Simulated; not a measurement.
# LaAg (P4/mmm): charge-density difference against the sublattices, by script

A script is to give a charge-density difference against the sublattices; the system is LaAg (P4/mmm).

Computed with an electronic-structure code through its Python package. Level of theory: DFT PBEsol, plane waves, PAW.

**1. The system**

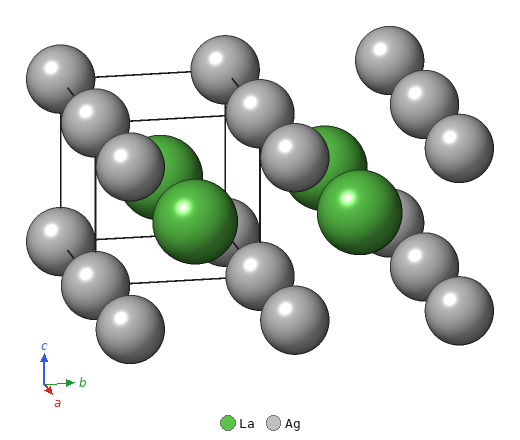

The starting structure, viewed slightly off an axis; lanthanum green, silver light grey. 2×2×1 cells are drawn. Atoms on cell faces are repeated.

No structure file is read: the coordinates are typed or built in the script.

**2. Script**

Input file laag_drho.py:

```python
# -*- coding: utf-8 -*-
"""Charge transfer in LaAg from a density difference."""

from dataclasses import dataclass

import dft as az
import numpy as np


@dataclass(frozen=True)
class Settings:
    functional: str = "pbesol"
    smearing: str = "fermi_dirac"
    sigma: float = 0.15
    tolerance: float = 1e-08
    cutoff: int = 460
    kgrid: tuple[int, ...] = (8, 8, 8)


settings = Settings()

VECTORS = np.array([
    [3.80798897, 0.0, 0.0],
    [0.0, 3.80798897, 0.0],
    [0.0, 0.0, 3.81828074],
])
SITES = [
    ("La", [0.5, 0.5, 0.5]),
    ("Ag", [0.0, 0.0, 0.0]),
]


def make_crystal(cell):
    crystal = az.Crystal(lattice=az.Lattice.of(cell))
    for symbol, position in SITES:
        crystal = crystal.atom(symbol, position)
    return crystal


def main():
    # one cutoff and one grid for all runs, so that the fields can be subtracted
    def solve(crystal):
        return (
            crystal.calculation()
            .functional(settings.functional)
            .occupations(settings.smearing, width=settings.sigma)
            .scf(tolerance=settings.tolerance)
            .basis(settings.cutoff, grid_basis="typed")
            .kpoints(*settings.kgrid)
            .density()
            .run(threads=1)
        )


    whole = solve(make_crystal(VECTORS))
    difference = whole.density().channels[0].density_e_per_ang3.copy()
    binding = whole.report["free_energy_ev"]
    for element in ["La", "Ag"]:
        part = az.Crystal(lattice=az.Lattice.of(VECTORS))
        for symbol, position in SITES:
            if symbol == element:
                part = part.atom(symbol, position)
        alone = solve(part)
        difference -= alone.density().channels[0].density_e_per_ang3
        binding -= alone.report["free_energy_ev"]
        print(f"{element} sublattice: {alone.report['n_electrons']:g} electrons, {alone.report['n_iterations']} iterations")

    voxel = abs(np.linalg.det(VECTORS)) / difference.size
    print(f"energy of the crystal less its unpolarised sublattices: {binding / len(SITES):.4f} eV/atom")
    print(f"net charge of the difference {difference.sum() * voxel:.5f} e, charge moved {0.5 * np.abs(difference).sum() * voxel:.3f} e")
    print(f"extremes {difference.min():.4f} and {difference.max():.4f} e/A^3")
    for (symbol, position) in SITES:
        index = tuple(int(round(p * n)) % n for p, n in zip(position, difference.shape))
        print(f"  change of the pseudo-density at the grid point nearest {symbol}: {difference[index]:+.4f} e/A^3")


if __name__ == "__main__":
    main()
```

**3. What the engine is handed**

The package turns the script's settings into the engine's input (first run):

```yaml
crystal:
  lattice:
    - [3.80798897, 0.0, 0.0]
    - [0.0, 3.80798897, 0.0]
    - [0.0, 0.0, 3.81828074]
  atoms:
    - { symbol: La, position: [0.5, 0.5, 0.5] }
    - { symbol: Ag, position: [0.0, 0.0, 0.0] }
basis:
  ecutwfc: 460.0
  fft_grid_basis: typed
kpoints:
  mp_grid:
    grid: [8, 8, 8]
hamiltonian:
  xc: pbesol
scf:
  convergence:
    dr2_threshold: 1.0e-08
  occupations:
    method: fermi_dirac
    width: 0.15
output:
  write_density: true
```

**4. Launch**

Run with:

```
python laag_drho.py
```

What it wrote:

```text
La sublattice: 11 electrons, 7 iterations
Ag sublattice: 19 electrons, 6 iterations
energy of the crystal less its unpolarised sublattices: -1.7823 eV/atom
net charge of the difference 0.00000 e, charge moved 0.446 e
extremes -0.1354 and 0.0303 e/A^3
  change of the pseudo-density at the grid point nearest La: -0.0049 e/A^3
  change of the pseudo-density at the grid point nearest Ag: -0.0133 e/A^3
```

It took 12 s on 1 thread of Arm Neoverse V1, shared host; peak memory 0.44 GiB.

**5. What changed from run to run**

The engine's inputs for the other runs:

Run 2, against run 1:

```diff
@@ -8 +7,0 @@
-    - { symbol: Ag, position: [0.0, 0.0, 0.0] }
```

Run 3, against run 1:

```diff
@@ -7 +6,0 @@
-    - { symbol: La, position: [0.5, 0.5, 0.5] }
```

**6. What each run gave**

The 3 runs, in the order started:

```csv
run,system,energy (eV/atom),volume (Å³/atom),SCF cycles,CPU time (s)
1,LaAg (2 atoms),-6842.0181,27.68,7,4.7
2,La (1 atom),-6160.3428,55.37,7,4
3,Ag (1 atom),-7520.1288,55.37,6,2.6
```

Energies are free energies F = E - TS of the smeared occupations. Totals carry meaning only in balanced differences at one level of theory.

**7. Summary of results**

```
                    quantity            value
                charge moved          0.446 e
crystal less its sublattices  -1.7823 eV/atom
               runs compared                3
```

All 3 runs converged (6 to 7 cycles). What to keep in mind:
- Within a few hundredths of an angstrom the cell has the higher group Pm-3m; the lower one is a small distortion.
- Densities and potentials on the grid are those of the valence electrons, and inside the cores they hang on the potentials used.
- The structure comes from a database of computed cells and needn't be a stable or known phase.
- The fields are smooth valence densities, so values at the nuclei aren't all-electron ones; the sublattices are artificial, unpolarised references.
